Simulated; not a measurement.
## LiPd$_{3}$: an electron-density study

Space group Pm-3m; the calculation finds a residual pressure of about −8 GPa at this fixed cell. The cell comes from a database of computed structures, not from a measurement.

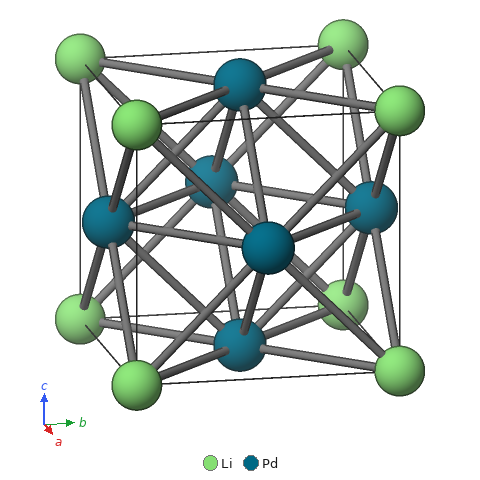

The conventional cell.

The calculation's input:

```
crystal:
  lattice:
    - [3.84999727, 0.0, 0.0]
    - [0.0, 3.84999727, 0.0]
    - [0.0, 0.0, 3.84999727]
  atoms:
    - { symbol: Li, position: [0.0, 0.0, 0.0] }
    - { symbol: Pd, position: [0.0, 0.5, 0.5] }
    - { symbol: Pd, position: [0.5, 0.0, 0.5] }
    - { symbol: Pd, position: [0.5, 0.5, 0.0] }
basis:
  ecutwfc: 420
  fft_grid_basis: typed
kpoints:
  mp_grid: { grid: [10, 10, 10] }
hamiltonian:
  xc: lda
  pseudopotentials: { kind: paw }
scf:
  occupations: { method: gaussian, width: 0.05 }
output:
  forces: true
  stress: true
  eigenvalues: true
  bader: true
  write_density: true
  volumetric_format: npy
  elf: true
```

Command:

```sh
dft run input.yaml --threads 1 --pin off --max-ram 2560MiB --backend cpu --events-out ev --progress --plain --runs-dir out
```

The picture shows the conventional cell (a = 3.85 Å, b = 3.85 Å, c = 3.85 Å, α = 90.00°, β = 90.00°, γ = 90.00°).

These are results of an electronic-structure code, DFT LDA, scalar-relativistic, plane waves, PAW, not measurements.

Core electrons are frozen (PAW), so the maps are meaningful between the atoms, not at the nuclei.

Part 1: Bonding charge

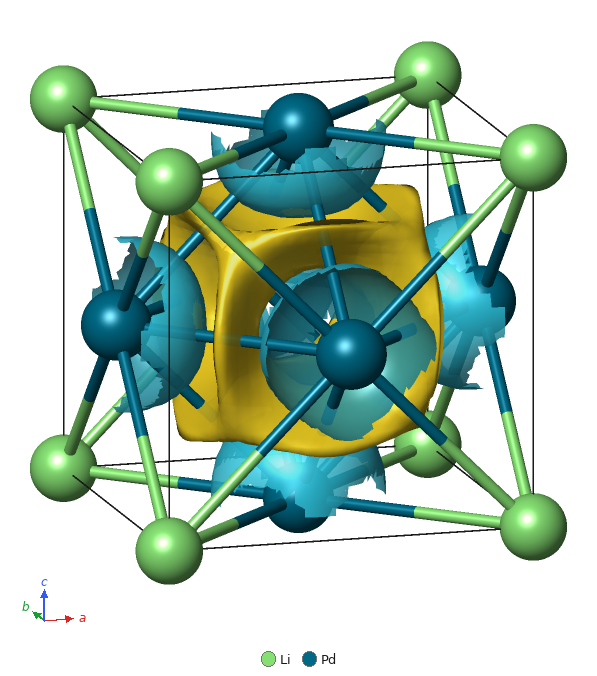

Bonding charge density, ρ(crystal) − Σ ρ(neutral atoms): yellow surfaces at +0.05 and cyan ones at −0.05 e/Å³, in the conventional cell seen slightly off an axis (the regions close to the nuclei are left out). Cores are masked to 0.8 Å (Li) and 0.9 Å (Pd).

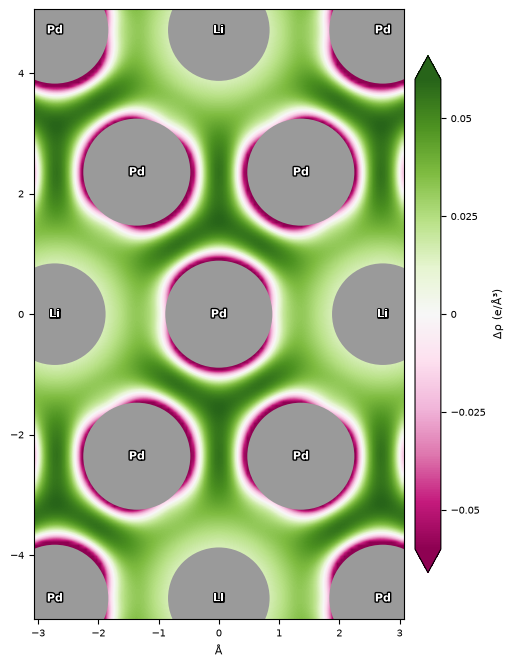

Second picture: a map on the (111) plane of the conventional cell, with grey discs over the atomic cores.

Read the map: where is density gained and where lost?

Answer. Li–Pd (2.72 Å): Δρ is +0.03 e/Å³ at the midpoint.
- Pd–Pd (2.72 Å): Δρ is +0.06 e/Å³ at the midpoint.
- Over the whole cell, outside the masked cores, the largest gain, 0.06 e/Å³, lies 1.6 Å from a palladium nucleus and 2.1 Å from a lithium one, and the largest loss lies at the edge of the masked core of Pd.
- The rearranged charge, half the integral of |Δρ|, is about 0.34 e an atom.

Part 2: One group of states

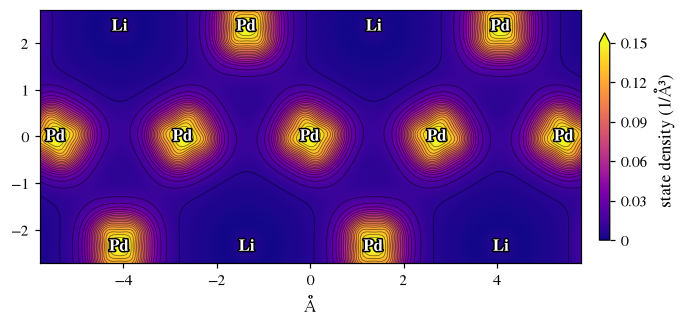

*Density of the Kohn–Sham states from −4.4 to −2.2 eV about the Fermi level (the middle third of the occupied valence band), scaled to one electron a cell: a map on the (111) plane of the conventional cell.*

Describe these states.

Answer. Projected on a minimal set of atomic orbitals (Löwdin), they are Pd 4d (95 %). In space (atomic cells sized by Bader volumes) the density divides as Pd over 95 % and Li little.

Part 3: Moving an atom

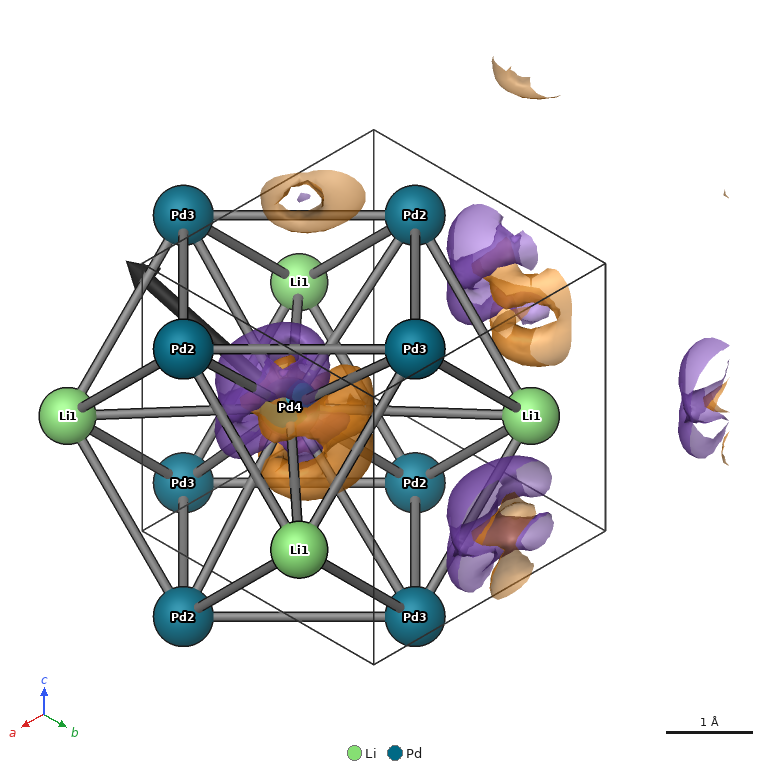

Pd4 was moved by 0.15 Å roughly along [0 −2 1] in the axes of the cell drawn (arrow, not to scale). Change of the density less the rigid motion of the neutral atom's own density: orange surfaces at +0.03 and purple ones at −0.03 e/Å³, in the cell of the calculation (origin moved) seen along [111].

Describe the electronic response.

Answer. About 0.18 e is rearranged in the cell. Outside the cores the largest gain lies at the edge of the masked core of Pd, and the largest loss lies there too, on other sides.

How much does the computed force on the atom change?

Answer. The force on it changes by 1.19 eV/Å along the move, against it: a stiffness of about 7.9 eV/Å² for this sublattice shift.

Part 4: Change of volume

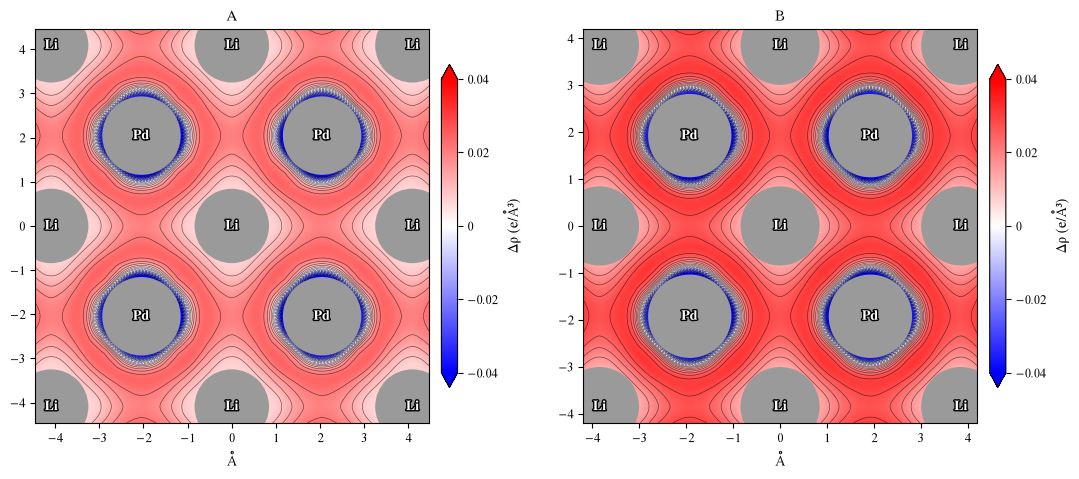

LiPd$_{3}$: deformation density on the (001) plane of the conventional cell at two volumes, with the same fractional coordinates and one colour scale. Grey discs cover the cores.

Which panel is the larger cell, by how much, and what changes?

Answer. A is the larger cell: A has 120 % of the volume of B.
From B to A, Li–Pd goes from 2.72 to 2.89 Å, and Δρ at its midpoint from +0.03 to +0.02 e/Å³.
The pressure is −8 GPa in B and −21 GPa in A.
The rearranged charge is 0.34 e an atom in B and 0.33 e in A.

Part 5: Putting it together

The two pressures give a mean stiffness −ΔP/Δln V of about 69 GPa over this range, with the atoms held at their fractional positions.

Run times: 19 s (base cell), 5.4 s (state densities), 2.2 min (moved atom) and 18 s (scaled cell), on 1 thread of Arm Neoverse V1, on a shared host.
